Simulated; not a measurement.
# C3H4Al radical: one molecule under many settings

Aim: run C3H4Al radical under a spread of inputs, and see what each costs and gives.

Method: the settings change from run to run; program: unnamed code, Gaussian basis.

## 1. The geometry

The structure was relaxed beforehand with PBE0-D4 in a triple-zeta def2 set.

SMILES `C#[C][Al][CH3]`, 8 atoms, charge 0, spin multiplicity 2.

Atoms are counted from 1 here; the program's logs count them from 0.

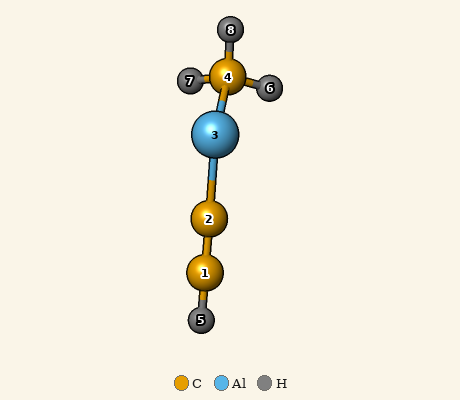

The structure; carbon amber, aluminium blue, hydrogen grey; atoms are numbered from 1 in the order of the file.

## 2. LC-wPBE/cc-pVDZ

Options: charge -1, multiplicity 1, the search for lower states set to full.

Input file in.yaml:

```yaml
crystal:
  periodic: [false, false, false]
  atoms:
    - {symbol: C, position_ang: [2.659114, 0.063502, 0.525917]}
    - {symbol: C, position_ang: [1.501575, -0.297607, 0.493592]}
    - {symbol: Al, position_ang: [-0.284653, -0.997058, 0.529420]}
    - {symbol: C, position_ang: [-1.674442, 0.029622, -0.396119]}
    - {symbol: H, position_ang: [3.674965, 0.388230, 0.549530]}
    - {symbol: H, position_ang: [-1.722817, 1.035468, 0.035083]}
    - {symbol: H, position_ang: [-1.395255, 0.140859, -1.449506]}
    - {symbol: H, position_ang: [-2.666387, -0.420115, -0.343717]}
basis:
  gaussian: {orbitals: cc-pVDZ}
total_charge: -1
hamiltonian: {xc: {name: LC-wPBE}}
scf: {lower_state_search: full}
output: {forces: true}
```

Launch:

```console
$ dft run in.yaml --threads 2 --pin off --events-out ev --progress --plain --max-ram 32768MiB --backend cpu
```

Standard output:

```text
Functional definition: LC-wPBE
  name "LC-wPBE"
  cite "Vydrov & Scuseria, J. Chem. Phys. 125, 234109 (2006) doi:10.1063/1.2409292"
  cite "Heyd & Scuseria, J. Chem. Phys. 120, 7274 (2004) doi:10.1063/1.1668634"
  cite "Ernzerhof & Perdew, J. Chem. Phys. 109, 3313 (1998) doi:10.1063/1.476928"
  cite "Perdew, Burke & Ernzerhof, Phys. Rev. Lett. 77, 3865 (1996) doi:10.1103/PhysRevLett.77.3865"
  parent pbe
  parameter omega = 0.4/bohr
  exchange = pbe_x_sr(omega) + exact_x_lr(omega)
  correlation = pbe_c
1025 factors; their error is unknown
332 factors; integrals over basis functions are off by at most 2.0e-5 eV
mean field evaluation 1: about -9764.1752 eV, gradient 2.4e1 eV
mean field evaluation 2: about -9765.2878 eV, gradient 1.5e1 eV
mean field evaluation 4: about -9765.9039 eV, gradient 2.2e0 eV
mean field evaluation 8: about -9765.9294 eV, gradient 5.3e-2 eV
mean field evaluation 16: about -9765.8933 eV, gradient 1.8e-4 eV
mean field -9765.89326408 eV, -358.8899578946 hartree, gradient 4.9e-5 eV, S^2 0.000000; 0 other end points of the search recorded, 0 dependent functions left out
the calculation of the forces begins
reference -9765.89326408 eV, -358.8899578948 hartree; 18, 18 occupied and 62, 62 virtual orbitals, 1025 factors
Total energy: -9765.89326408 eV, -358.8899578948 hartree
Atom 0 at     2.659114     0.063502     0.525917 Å, force     0.915368     0.256575     0.043232 eV/Å
Atom 1 at     1.501575    -0.297607     0.493592 Å, force    -0.033672     1.077318    -0.660602 eV/Å
Atom 2 at    -0.284653    -0.997058     0.529420 Å, force    -1.110633    -2.644783     1.363726 eV/Å
Atom 3 at    -1.674442     0.029622    -0.396119 Å, force     0.319748     0.871920    -0.460694 eV/Å
Atom 4 at     3.674965     0.388230     0.549530 Å, force     0.323127     0.010155     0.064062 eV/Å
Atom 5 at    -1.722817     1.035468     0.035083 Å, force    -0.176480     0.477633     0.006034 eV/Å
Atom 6 at    -1.395255     0.140859    -1.449506 Å, force    -0.075055     0.195049    -0.467084 eV/Å
Atom 7 at    -2.666387    -0.420115    -0.343717 Å, force    -0.162404    -0.243867     0.111325 eV/Å
Dipole moment:     0.356687     0.916050    -0.478446 e Å
```

Wall time 2.5 s (2 threads, shared host).

Largest force 3.176 eV/Å.

## 3. HSE06/ANO-RCC-VTZP

Set apart from the defaults: multiplicity 4, atoms shaken by 0.08 Å.

Input file in.yaml:

```yaml
crystal:
  periodic: [false, false, false]
  atoms:
    - {symbol: C, position_ang: [2.630050, 0.017529, 0.464531]}
    - {symbol: C, position_ang: [1.505805, -0.372067, 0.224989]}
    - {symbol: Al, position_ang: [-0.311305, -1.026990, 0.555068]}
    - {symbol: C, position_ang: [-1.808715, 0.014247, -0.404115]}
    - {symbol: H, position_ang: [3.569312, 0.432777, 0.499000]}
    - {symbol: H, position_ang: [-1.771333, 1.203523, 0.101745]}
    - {symbol: H, position_ang: [-1.429557, 0.187115, -1.369687]}
    - {symbol: H, position_ang: [-2.539047, -0.445101, -0.220535]}
basis:
  gaussian: {orbitals: ANO-RCC-VTZP}
magnetization: {spin_polarized: true, initial_magnetization: 3}
hamiltonian: {xc: {name: HSE06}}
```

Launched as before.

Standard output:

```text
Functional definition: HSE06
  name "HSE06"
  cite "Heyd, Scuseria & Ernzerhof, J. Chem. Phys. 118, 8207 (2003) doi:10.1063/1.1564060"
  cite "Krukau, Vydrov, Izmaylov & Scuseria, J. Chem. Phys. 125, 224106 (2006) doi:10.1063/1.2404663"
  cite "Heyd & Scuseria, J. Chem. Phys. 120, 7274 (2004) doi:10.1063/1.1668634"
  cite "Ernzerhof & Perdew, J. Chem. Phys. 109, 3313 (1998) doi:10.1063/1.476928"
  cite "Perdew, Burke & Ernzerhof, Phys. Rev. Lett. 77, 3865 (1996) doi:10.1103/PhysRevLett.77.3865"
  parent pbe
  parameter a = 0.25
  parameter omega = 0.11/bohr
  # The whole range is PBE's own exchange, as in plane waves. The composition of these papers is wPBEh.
  exchange = pbe_x - a*pbe_x_sr(omega) + a*exact_x_sr(omega)
  correlation = pbe_c
1280 factors; their error is unknown
97 factors; integrals over basis functions are off by at most 8.5e-7 eV
mean field evaluation 1: about -9757.0942 eV, gradient 5.2e1 eV
mean field evaluation 2: about -9724.6065 eV, gradient 7.7e1 eV
mean field evaluation 4: about -9770.6597 eV, gradient 9.6e0 eV
mean field evaluation 8: about -9771.3894 eV, gradient 2.1e0 eV
mean field evaluation 16: about -9771.4820 eV, gradient 1.8e-1 eV
mean field evaluation 32: about -9771.3199 eV, gradient 4.2e0 eV
mean field evaluation 64: about -9771.4544 eV, gradient 1.8e0 eV
mean field -9771.54229070 eV, -359.0975557938 hartree, gradient 2.1e-6 eV, S^2 3.758085; 11 other end points of the search recorded, 0 dependent functions left out
reference -9771.54236663 eV, -359.0975585845 hartree; 19, 16 occupied and 161, 164 virtual orbitals, 1280 factors
Total energy: -9771.54236663 eV, -359.0975585845 hartree
Relativity: scalar
```

Run time: 73 s. Hardware: 2 threads, shared host; peak memory 0.83 GiB.

⟨S²⟩ 3.758.

## 4. revPBE0/pcseg-2

This run has multiplicity 4, D3(BJ) dispersion.

Input file in.yaml:

```yaml
crystal:
  periodic: [false, false, false]
  atoms:
    - {symbol: C, position_ang: [2.659114, 0.063502, 0.525917]}
    - {symbol: C, position_ang: [1.501575, -0.297607, 0.493592]}
    - {symbol: Al, position_ang: [-0.284653, -0.997058, 0.529420]}
    - {symbol: C, position_ang: [-1.674442, 0.029622, -0.396119]}
    - {symbol: H, position_ang: [3.674965, 0.388230, 0.549530]}
    - {symbol: H, position_ang: [-1.722817, 1.035468, 0.035083]}
    - {symbol: H, position_ang: [-1.395255, 0.140859, -1.449506]}
    - {symbol: H, position_ang: [-2.666387, -0.420115, -0.343717]}
basis:
  gaussian: {orbitals: pcseg-2}
magnetization: {spin_polarized: true, initial_magnetization: 3}
hamiltonian: {xc: {name: revPBE0}, dispersion: d3bj}
output: {forces: true}
```

The command is unchanged.

Standard output:

```text
Functional definition: revPBE0
  name "revPBE0"
  cite "Zhang & Yang, Phys. Rev. Lett. 80, 890 (1998) doi:10.1103/PhysRevLett.80.890"
  cite "Adamo & Barone, J. Chem. Phys. 110, 6158 (1999) doi:10.1063/1.478522"
  cite "Perdew, Burke & Ernzerhof, Phys. Rev. Lett. 77, 3865 (1996) doi:10.1103/PhysRevLett.77.3865"
  parameter a = 0.25
  parameter kappa = 1.245
  parameter beta = 0.06672455060314922
  exchange = (1 - a)*pbe_x(kappa = kappa, mu = beta*pi^2/3) + a*exact_x
  correlation = pbe_c(beta = beta)
962 factors; their error is unknown
mean field evaluation 1: about -9752.4306 eV, gradient 4.8e1 eV
mean field evaluation 2: about -9741.4923 eV, gradient 6.0e1 eV
mean field evaluation 4: about -9763.9666 eV, gradient 9.3e0 eV
mean field evaluation 8: about -9764.5511 eV, gradient 1.5e-1 eV
mean field evaluation 16: about -9764.5730 eV, gradient 2.0e-2 eV
mean field evaluation 32: about -9764.8417 eV, gradient 1.0e-5 eV
mean field -9764.84165100 eV, -358.8513118268 hartree, gradient 4.7e-6 eV, S^2 3.757612; 4 other end points of the search recorded, 0 dependent functions left out
the calculation of the forces begins
reference -9764.84170303 eV, -358.8513137390 hartree; 19, 16 occupied and 161, 164 virtual orbitals, 962 factors
Total energy: -9765.15695704 eV, -358.8628991100 hartree
Atom 0 at     2.659114     0.063502     0.525917 Å, force     8.264059     2.627885     0.201187 eV/Å
Atom 1 at     1.501575    -0.297607     0.493592 Å, force    -7.968706    -2.462073    -0.237907 eV/Å
Atom 2 at    -0.284653    -0.997058     0.529420 Å, force    -0.103767    -0.301929     0.160454 eV/Å
Atom 3 at    -1.674442     0.029622    -0.396119 Å, force     0.023014     0.250386    -0.144165 eV/Å
Atom 4 at     3.674965     0.388230     0.549530 Å, force    -0.069166    -0.052123     0.016588 eV/Å
Atom 5 at    -1.722817     1.035468     0.035083 Å, force    -0.078103    -0.030533    -0.009637 eV/Å
Atom 6 at    -1.395255     0.140859    -1.449506 Å, force    -0.081668    -0.021771     0.005098 eV/Å
Atom 7 at    -2.666387    -0.420115    -0.343717 Å, force     0.014337    -0.009843     0.008381 eV/Å
Dipole moment:     0.500095     0.225377    -0.028080 e Å
```

It took 23 s on 2 threads, shared host; peak memory 0.58 GiB.

Largest force 8.674 eV/Å, dipole 2.64 D, ⟨S²⟩ 3.758.

## 5. B3LYP5/aug-cc-pVTZ

Options: coordinates scaled by 0.92.

Input file in.yaml:

```yaml
crystal:
  periodic: [false, false, false]
  atoms:
    - {symbol: C, position_ang: [2.446385, 0.058422, 0.483844]}
    - {symbol: C, position_ang: [1.381449, -0.273798, 0.454105]}
    - {symbol: Al, position_ang: [-0.261881, -0.917293, 0.487066]}
    - {symbol: C, position_ang: [-1.540486, 0.027252, -0.364429]}
    - {symbol: H, position_ang: [3.380967, 0.357172, 0.505567]}
    - {symbol: H, position_ang: [-1.584992, 0.952631, 0.032277]}
    - {symbol: H, position_ang: [-1.283634, 0.129590, -1.333545]}
    - {symbol: H, position_ang: [-2.453076, -0.386506, -0.316220]}
basis:
  gaussian: {orbitals: aug-cc-pVTZ}
magnetization: {spin_polarized: true, initial_magnetization: 1}
hamiltonian: {xc: {name: B3LYP5}}
```

Launched as before.

Standard output:

```text
Functional definition: B3LYP5
  name "B3LYP5"
  cite "Stephens, Devlin, Chabalowski & Frisch, J. Phys. Chem. 98, 11623 (1994) doi:10.1021/j100096a001"
  cite "Becke, Phys. Rev. A 38, 3098 (1988) doi:10.1103/PhysRevA.38.3098"
  cite "Lee, Yang & Parr, Phys. Rev. B 37, 785 (1988) doi:10.1103/PhysRevB.37.785"
  cite "Vosko, Wilk & Nusair, Can. J. Phys. 58, 1200 (1980) doi:10.1139/p80-159"
  parameter a0 = 0.2
  parameter ax = 0.72
  parameter ac = 0.81
  exchange = (1 - a0 - ax)*slater_x + ax*b88_x + a0*exact_x
  correlation = (1 - ac)*vwn5_c + ac*lyp_c
1202 factors; their error is unknown
mean field evaluation 1: about -9743.5933 eV, gradient 7.0e1 eV
mean field evaluation 2: about -9641.3693 eV, gradient 1.2e2 eV
mean field evaluation 4: about -9765.8265 eV, gradient 1.8e1 eV
mean field evaluation 8: about -9767.4892 eV, gradient 2.0e-1 eV
mean field evaluation 16: about -9767.4889 eV, gradient 4.4e-4 eV
mean field -9767.48893484 eV, -358.9485977137 hartree, gradient 5.4e-5 eV, S^2 0.751268; 0 other end points of the search recorded, 0 dependent functions left out
reference -9767.48923372 eV, -358.9486086971 hartree; 18, 17 occupied and 262, 263 virtual orbitals, 1202 factors
Total energy: -9767.48923372 eV, -358.9486086971 hartree
```

Run time: 15 s. Hardware: 2 threads, shared host; peak memory 0.88 GiB.

⟨S²⟩ 0.751.

## 6. wB97/def2-TZVPP

Options: multiplicity 4, density fitting with def2-universal-jkfit.

Input file in.yaml:

```yaml
crystal:
  periodic: [false, false, false]
  atoms:
    - {symbol: C, position_ang: [2.659114, 0.063502, 0.525917]}
    - {symbol: C, position_ang: [1.501575, -0.297607, 0.493592]}
    - {symbol: Al, position_ang: [-0.284653, -0.997058, 0.529420]}
    - {symbol: C, position_ang: [-1.674442, 0.029622, -0.396119]}
    - {symbol: H, position_ang: [3.674965, 0.388230, 0.549530]}
    - {symbol: H, position_ang: [-1.722817, 1.035468, 0.035083]}
    - {symbol: H, position_ang: [-1.395255, 0.140859, -1.449506]}
    - {symbol: H, position_ang: [-2.666387, -0.420115, -0.343717]}
basis:
  gaussian: {orbitals: def2-TZVPP, fitting: {mean_field: def2-universal-jkfit}}
magnetization: {spin_polarized: true, initial_magnetization: 3}
hamiltonian: {xc: {name: wB97}}
output: {forces: true}
```

The command is unchanged.

Standard output:

```text
Functional definition: wB97
  name "wB97"
  cite "Chai & Head-Gordon, J. Chem. Phys. 128, 084106 (2008) doi:10.1063/1.2834918"
  cite "Becke, J. Chem. Phys. 107, 8554 (1997) doi:10.1063/1.475007"
  parameter omega = 0.4/bohr
  parameter cx1 = 1.13116
  parameter cx2 = -2.74915
  parameter cx3 = 12.0900
  parameter cx4 = -5.71642
  parameter css1 = -2.55352
  parameter css2 = 11.8926
  parameter css3 = -26.9452
  parameter css4 = 17.0927
  parameter cos1 = 3.99051
  parameter cos2 = -17.0066
  parameter cos3 = 1.07292
  parameter cos4 = 8.88211
  # The coefficients of nought are those of the uniform gas.
  exchange = spin_sum(e_x_unif_sr(omega)*poly(b97_u_x, 1, cx1, cx2, cx3, cx4)) + exact_x_lr(omega)
  correlation = spin_sum(e_c_pw_same_spin*poly(b97_u_same, 1, css1, css2, css3, css4))
      + integral(e_c_pw_opposite_spin*poly(b97_u_opposite, 1, cos1, cos2, cos3, cos4))
425 factors; integrals over basis functions are off by at most 9.6e-1 eV
425 factors; integrals over basis functions are off by at most 5.0e-4 eV
mean field evaluation 1: about -9759.8989 eV, gradient 3.0e1 eV
mean field evaluation 2: about -9762.4913 eV, gradient 2.3e1 eV
mean field evaluation 4: about -9765.4606 eV, gradient 2.3e0 eV
mean field evaluation 8: about -9765.6275 eV, gradient 2.7e-1 eV
mean field evaluation 16: about -9765.6370 eV, gradient 1.1e-2 eV
mean field evaluation 32: about -9765.9257 eV, gradient 1.8e-5 eV
mean field -9765.92573585 eV, -358.8911512102 hartree, gradient 5.9e-7 eV, S^2 3.758285; 4 other end points of the search recorded, 0 dependent functions left out
the calculation of the forces begins
reference -9765.92573122 eV, -358.8911510401 hartree; 19, 16 occupied and 172, 175 virtual orbitals, 425 factors
Total energy: -9765.92573122 eV, -358.8911510401 hartree
Atom 0 at     2.659114     0.063502     0.525917 Å, force     8.437828     2.690972     0.200645 eV/Å
Atom 1 at     1.501575    -0.297607     0.493592 Å, force    -8.367801    -2.653367    -0.208585 eV/Å
Atom 2 at    -0.284653    -0.997058     0.529420 Å, force     0.045102    -0.126466     0.086505 eV/Å
Atom 3 at    -1.674442     0.029622    -0.396119 Å, force    -0.003818     0.184861    -0.110428 eV/Å
Atom 4 at     3.674965     0.388230     0.549530 Å, force    -0.009424    -0.025593     0.013467 eV/Å
Atom 5 at    -1.722817     1.035468     0.035083 Å, force    -0.056678    -0.050877    -0.003726 eV/Å
Atom 6 at    -1.395255     0.140859    -1.449506 Å, force    -0.063571    -0.032625     0.026623 eV/Å
Atom 7 at    -2.666387    -0.420115    -0.343717 Å, force     0.018364     0.013095    -0.004501 eV/Å
Dipole moment:     0.427560     0.234776    -0.049581 e Å
```

It took 61 s on 2 threads, shared host; peak memory 0.5 GiB.

Largest force 8.859 eV/Å, dipole 2.35 D, ⟨S²⟩ 3.758.

(Part 1 of 2 ends here.)
